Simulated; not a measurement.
# Magnetic starts on CoS2 monolayer

Several magnetic starts are tried on CoS2 monolayer.

Program: an electronic-structure code. Level of theory: PBEsol with U = 3.85 eV on Co d, ortho-atomic projectors; plane waves, U on orthogonalised atomic orbitals unless named otherwise, collinear spin, no spin–orbit coupling. Results are calculated unless marked as measured.

## Step 1: Starting point

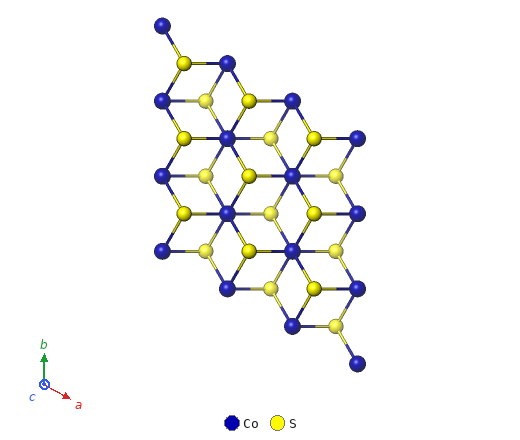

The cell as given, from above (cobalt blue, sulfur yellow). 3×3×1 cells are drawn. Some periodic images of atoms are drawn too.

The cell holds 3 atoms: 1 Co and 2 S. Cell: a = 3.210 Å, b = 3.210 Å, c = 17.539 Å, α = 90.0°, β = 90.0°, γ = 120.0°. It derives from CoS2. one layer cut from the bulk crystal, unrelaxed, 15 A of vacuum. Vacuum lies along c.

The cell comes from a database of computed structures, and need not be the one that the compound takes in experiment.

## Step 2: A first run with parallel moments

One run in the crystal's own cell, under PBEsol with U = 3.85 eV on Co d, ortho-atomic projectors, shows which elements keep a moment. Transition or f elements with 0.3 μB or more enter the spin model; moments induced on other atoms do not.

The input, input.yaml:

```yaml
crystal:
  lattice:
    - [3.209725853, 0.0, 0.0]
    - [-1.604862926, 2.779704128, 0.0]
    - [0.0, 0.0, 17.538735]
  atoms:
    - { symbol: Co, position: [0.0, 0.0, 0.5], spin: 3.0 }
    - { symbol: S, position: [0.333333333, 0.666666667, 0.572375] }
    - { symbol: S, position: [0.666666667, 0.333333333, 0.427625] }
magnetization:
  spin_polarized: true
kpoints:
  mp_grid: { grid: [9, 9, 1] }
hamiltonian:
  xc: pbesol
  hubbard:
    sites: [{ species: Co, l: d, u_eff: 3.85 }]
    projectors: ortho-atomic
scf:
  occupations: { method: fermi_dirac, width: 0.05 }
output:
  eigenvalues: true
```

Launch:

```console
> dft run input.yaml --threads 4 --pin off --max-ram 8192MiB --backend cpu --events-out ev --progress --plain --runs-dir out
```

Numbers of over 12 decimals in the logs are rounded to 6 here.

The log of the run:

```text
Engine: dft, x86_64-unknown-linux-gnu
Pseudopotentials: kind: paw
Pseudopotential: Co, paw, valence charge 17, recommended cutoff 420 eV (normal), Co.paw
Pseudopotential: S, paw, valence charge 6, recommended cutoff 420 eV (normal), S.paw
Functional definition: PBEsol
  exchange = pbesol_x
  correlation = pbesol_c
Crystal: 3 atoms, lattice volume = 156.482 Å³
Basis set: ecut = 420 eV, 3119 PW (Γ)
Bands: 20, of which v1, the nominal top of the filled ones, is band 15 counted from 1 (14 counted from 0)
Symmetry: 12 space group operations
Space group: P-3m1 (ITA 164), of the structure as read, at distance tolerance 5.4e-5 Å
Magnetic group: BNS 164.85 (UNI 1315), of the structure as read, at distance tolerance 5.4e-5 Å
k-points: 12 of 81
Non-local potential: Co, projectors of the file, l = 0: 3, l = 1: 2, l = 2: 3, l = 3: 1
Non-local potential: S, projectors of the file, l = 0: 2, l = 1: 2, l = 2: 2
PAW form: soft (Blöchl's): semilocal exchange-correlation on the pseudo side does not see the compensation charge
PAW frozen core: Co, regenerated for the run's functional, and the local potential with it (the file was generated under x = pbe(κ = 0.804, μ = 0.219515), c = pbe(β = 0.066725))
PAW frozen core: S, regenerated for the run's functional, and the local potential with it (the file was generated under x = pbe(κ = 0.804, μ = 0.219515), c = pbe(β = 0.066725))
PAW one-centre angular grid: Co, 590 points (default); XC on 64 Gauss nodes
PAW one-centre angular grid: S, 110 points (default); XC on 64 Gauss nodes
Initial density: superposition of atomic densities (neutral atoms: chi_scale 0, normalization atom)
Starting moments: Σ|m| = 3 μB on 1 of 3 sites
Initial wavefunctions: pseudopotential atomic-orbital guess
Functional: x = pbesol(κ = 0.804, μ = 0.123457), c = pbesol(β = 0.046)
SCF iter   1: F=—  HF=-6859.758088 eV  |F-HF|=—  |Δ(HF+E_count)|=         —  Δρ=5.32e-2 (↑2.73e-2 ↓5.32e-2)  dr2=2.94e0  dr2_m=2.18e0  M=1.421 μB ∫|m|=1.822 μB  β_m=0.30  ethr=3.10e-3  ⟨swp⟩=10.0  Hψ=3334  notcnv=0
preconditioner: auto → none  [metal: Δε(μ)=0.046 eV  Ē_g=10.106 eV  σ=0.050 eV  W_gap=0.22  n_scr=10 (ndim 8)  ℏωp=13.6 eV  f_vac=0.649  D(μ)=2.55/eV (n_scr^D=8)  sad-step TF]
SCF iter   2: F=—  HF=-6860.074264 eV  |F-HF|=—  |Δ(HF+E_count)|=   3.16e-1  Δρ=3.50e-2 (↑3.50e-2 ↓1.48e-2)  dr2=8.88e-1  dr2_m=6.99e-1  M=1.636 μB ∫|m|=1.970 μB  β_m=0.30  ethr=3.10e-3  ⟨swp⟩=2.5  Hψ=934  notcnv=0  defer=13
SCF iter   3: F=—  HF=-6860.119203 eV  |F-HF|=—  |Δ(HF+E_count)|=   4.49e-2  Δρ=3.67e-2 (↑2.55e-2 ↓3.67e-2)  dr2=5.44e-1  dr2_m=1.32e0  M=1.112 μB ∫|m|=1.686 μB  β_m=0.30  ethr=3.06e-3  ⟨swp⟩=2.5  Hψ=903  notcnv=0  defer=13
[...]
SCF 1 converged in 29 iterations: F = -6861.080689 eV  dr2 = 6.76e-11
[...]
Starting moments: Σ|m| = 3 μB on 1 of 3 sites; this step starts from the density that it was given
[...]
an SCF towards Hund's moment on open shells that bore less, with the run's symmetry operations kept, reached no lower state that the run goes on to. This is no proof of a minimum
Symmetry: 1 space group operations
k-points: 41 of 81 (time reversal used)
[...]
an SCF from ferromagnetic starting moments (3.00, 0.00, 0.00 Bohr magnetons, atom by atom) was given up at its iteration 14, 1.48 meV above the state that the run had reached, since its moments had collapsed: that state stands; the SCF set out from the atoms and, under a Hubbard term, can stand on another filling of the shells than the run's state, so that by this SCF it is not known whether that order lies lower
WARN: the starting moments were not kept: the SCF closed with an absolute magnetisation of 1.7e-5 μB, where they sum to 3 μB in size (1 site). That is at most 0.1 of that sum. Measured as dr2_m measures the in/out step, that magnetisation stands 1.0e-10 eV from none, at or under the dr2_threshold of 1.0e-7 eV: it is no larger than a step whose dr2_m would equal this threshold. The system may hold no moment; this SCF  [...]
SCF converged after 29 iterations
Magnetization: 0.0000 μB (14.5000 up, 14.5000 down)
Absolute magnetization: 0.0000 μB (∫|ρ↑−ρ↓|, with the PAW one-centre terms)
Spin contamination: 0.0000 ħ² per cell (⟨S²⟩ above its minimum at these occupations)
Per-site moments (μB) at R_I (Å): [(-3.2389339422150537e-6, 0.926556), (3.2419737338311646e-6, 0.926556), (3.2419737338037804e-6, 0.926556)]
Free energy (F): -6861.080689 eV
Harris-Foulkes:  -6861.080689 eV  (|F-HF|=1.73e-11)
Internal energy: -6861.063808 eV  (E = F + TS)
E sigma→0 (E₀):  -6861.072248 eV
Entropy (-TS):   -0.016881 eV (-5.627 meV/atom)
Fermi energy:    -1.816627 eV
--- Per-component energies (eV) ---
  E_band       = -673.051748
  E_kinetic    = 666.698971
  E_local      = -20490.270594  (includes V_loc(G=0)·N_el)
  E_nonlocal   = 516.055545
  E_hartree    = 9760.809986
  E_xc         = -348.777045
  E_vxc        = -377.675422  (∫ρ·V_xc dr)
  E_hubbard    = 2.462149  (on-site DFT+U / exact-exchange correction)
  E_vhub       = -10.309416  (the Hubbard potential's part of the band-sum identity)
  E_paw        = -2652.117529  (= ΣΔE_a)
  E_vpaw       = -499.171966  (= ΣTr[D̂ρ^β])
  E_aug_tail   = 0.000078  (compensation charges beyond the density's cutoff)
  E_ewald      = 5683.762314
  E_core_change = 0.312318  (= ΣΔE_core)
  E_smearing   = -0.016881  (= −TS)
  E_closure    = 0.000000  (closes the sum)
  Σ components = -6861.080689   (vs F -6861.080689, Δ=0.00e0)
--- Band table (eV; the first three rows and the last of 24) ---
  k-point 0 ↑: bands = [... 11 lower, -2.7882, -2.4949, -0.8894, -0.8894, 1.4569, 1.4569, 4.0200, 4.3347, ... 1 higher]
  k-point 1 ↑: bands = [... 11 lower, -2.9348, -2.2138, -1.3694, -0.9892, 0.8027, 1.3160, 4.2702, 4.5561, ... 1 higher]
  k-point 2 ↑: bands = [... 11 lower, -3.2524, -2.0512, -2.0003, -1.3849, 0.1488, 1.1403, 4.9127, 5.1342, ... 1 higher]
  k-point 11 ↓: bands = [... 11 lower, -4.0894, -3.4882, -2.4835, -2.4835, 0.2942, 0.2942, 5.7268, 7.2489, ... 1 higher]
Occupation matrices written to <dir>
```

The job ended after 9.7 s (4 threads of AMD EPYC 9R14 (Zen 4), shared host; peak memory 0.63 GiB).

Reading the cycles: dr2 is the Hartree energy of the density residual (eV), the measure of convergence; HF is the Harris–Foulkes estimate of the energy, which meets the free energy F at convergence.

No atom keeps a moment above 0.05 μB.

The run ends non-magnetic; no element reaches 0.3 μB.

## Step 3: Parallel start

The parallel start is run again with a narrower occupation width, which is kinder to small moments.

input.yaml, as its differences from that of step 2:

```diff
@@ -19,3 +19,3 @@
 scf:
-  occupations: { method: fermi_dirac, width: 0.05 }
+  occupations: { method: fermi_dirac, width: 0.04 }
 output:
```

The log of the run:

```text
[...]
Crystal: 3 atoms, lattice volume = 156.482 Å³
Basis set: ecut = 420 eV, 3119 PW (Γ)
Bands: 20, of which v1, the nominal top of the filled ones, is band 15 counted from 1 (14 counted from 0)
Symmetry: 12 space group operations
[...]
k-points: 12 of 81
[...]
Starting moments: Σ|m| = 3 μB on 1 of 3 sites
[...]
SCF iter   1: F=—  HF=-6859.754468 eV  |F-HF|=—  |Δ(HF+E_count)|=         —  Δρ=5.32e-2 (↑2.73e-2 ↓5.32e-2)  dr2=2.94e0  dr2_m=2.17e0  M=1.424 μB ∫|m|=1.822 μB  β_m=0.30  ethr=3.10e-3  ⟨swp⟩=10.3  Hψ=3363  notcnv=0
[...]
SCF iter  30: F=-6861.077691 eV  HF=-6861.077691 eV  |F-HF|=2.63e-10  |Δ(HF+E_count)|=  1.25e-10  Δρ=2.19e-7 (↑1.96e-7 ↓2.19e-7)  dr2=3.19e-10  dr2_m=5.05e-12  M=-0.000 μB ∫|m|=0.000 μB  ethr=1.00e-12  ⟨swp⟩=1.0  Hψ=1268  notcnv=0
SCF 1 converged in 30 iterations: F = -6861.077691 eV  dr2 = 3.19e-10
[...]
Symmetry: 1 space group operations
k-points: 41 of 81 (time reversal used)
[...]
SCF converged after 30 iterations
Magnetization: -0.0000 μB (14.5000 up, 14.5000 down)
Absolute magnetization: 0.0000 μB (∫|ρ↑−ρ↓|, with the PAW one-centre terms)
[...]
Per-site moments (μB) at R_I (Å): [(2.5689303726295803e-6, 0.926556), (-1.7941034298164463e-6, 0.926556), (-1.794103429814562e-6, 0.926556)]
Free energy (F): -6861.077691 eV
[...]
Internal energy: -6861.067225 eV  (E = F + TS)
E sigma→0 (E₀):  -6861.072458 eV
Entropy (-TS):   -0.010466 eV (-3.489 meV/atom)
Fermi energy:    -1.818971 eV
[...]
--- Band table (eV; the first three rows and the last of 24) ---
  k-point 0 ↑: bands = [... 11 lower, -2.7897, -2.4959, -0.8915, -0.8915, 1.4549, 1.4549, 4.0203, 4.3349, ... 1 higher]
  k-point 1 ↑: bands = [... 11 lower, -2.9363, -2.2149, -1.3714, -0.9914, 0.8008, 1.3141, 4.2706, 4.5563, ... 1 higher]
  k-point 2 ↑: bands = [... 11 lower, -3.2541, -2.0524, -2.0021, -1.3871, 0.1471, 1.1385, 4.9129, 5.1344, ... 1 higher]
  k-point 11 ↓: bands = [... 11 lower, -4.0908, -3.4902, -2.4853, -2.4853, 0.2928, 0.2928, 5.7256, 7.2479, ... 1 higher]
Occupation matrices written to <dir>
```

It took 8.7 s on 4 threads; peak memory 0.65 GiB; 32 s of CPU time.

No atom keeps a moment above 0.05 μB.

The run ends non-magnetic.

## Step 4: Compensated q=(0,1/2,0) +− start

Some crystals lose a parallel moment but keep an opposed one, so this pattern is tried.

input.yaml, the sections that differ from step 3:

```yaml
crystal:
  lattice:
    - [3.209725853, 0.0, 0.0]
    - [-3.209725852, 5.559408256, 0.0]
    - [0.0, 0.0, 17.538735]
  atoms:
    - { symbol: Co, position: [0.0, 0.0, 0.5], spin: 3.0 }
    - { symbol: Co, position: [0.0, 0.5, 0.5], spin: -3.0 }
    - { symbol: S, position: [0.333333333, 0.3333333335, 0.572375] }
    - { symbol: S, position: [0.333333333, 0.8333333335, 0.572375] }
    - { symbol: S, position: [0.666666667, 0.1666666665, 0.427625] }
    - { symbol: S, position: [0.666666667, 0.6666666665, 0.427625] }
kpoints:
  mp_grid: { grid: [10, 5, 1] }
output:
  eigenvalues: true
  write_density: true
  write_potential: true
  elf: true
  volumetric_format: npy
# magnetization, hamiltonian, scf: as in step 3
```

The log of the run:

```text
[...]
Crystal: 6 atoms, lattice volume = 312.964 Å³
Basis set: ecut = 420 eV, 6179 PW (Γ)
Bands: 39, of which v1, the nominal top of the filled ones, is band 29 counted from 1 (28 counted from 0)
Symmetry: 4 space group operations
[...]
k-points: 18 of 50
[...]
Starting moments: Σ|m| = 6 μB on 2 of 6 sites
[...]
k-point 1 ↑: bands = [... 25 lower, -2.5363, -2.4839, -2.2567, -1.2985, -0.9705, 0.8156, 0.8996, 1.0927, ... 6 higher]
  k-point 2 ↑: bands = [... 25 lower, -2.1929, -2.0212, -1.8913, -1.8318, -1.2816, 0.1871, 0.3519, 1.0964, ... 6 higher]
  k-point 17 ↓: bands = [... 25 lower, -3.0552, -2.8894, -2.8894, -2.1350, -2.1349, -0.0117, -0.0117, 0.9050, ... 6 higher]
Occupation matrices written to <dir>
[key lines of the parts left out:]
SCF converged after 39 iterations
Magnetization: 0.0000 μB (29.0000 up, 29.0000 down)
Free energy (F): -13722.150623 eV
Fermi energy:    -1.814196 eV
```

It took 47 s on 4 threads; peak memory 1.4 GiB; 3 min of CPU time.

No atom keeps a moment above 0.05 μB.

The run ends non-magnetic.

## Step 5: Results

| Quantity | Value |
| --- | --- |
| start “parallel +” | non-magnetic |
| start “compensated q=(0,1/2,0) +−” | non-magnetic |

**Reading.** CoS2 monolayer keeps no moment at this level from any start that finished.

[Logs and program files are shortened in this print: banners, set-up blocks, solver, clock and traceback lines can be left out without a mark of their own.]

[Logs are printed without paths, hosts, clocks, repeated set-up lines and the standing remarks that a program may print on its own settings, such as how far it seeks lower states.]

[Hosts, paths, dates, database ids (printed as entryN), source tags and the programs' standing remarks are cut or masked in the printed files.]

[Where a cell is said to come from a database of computed structures, the database is the Materials Project.]
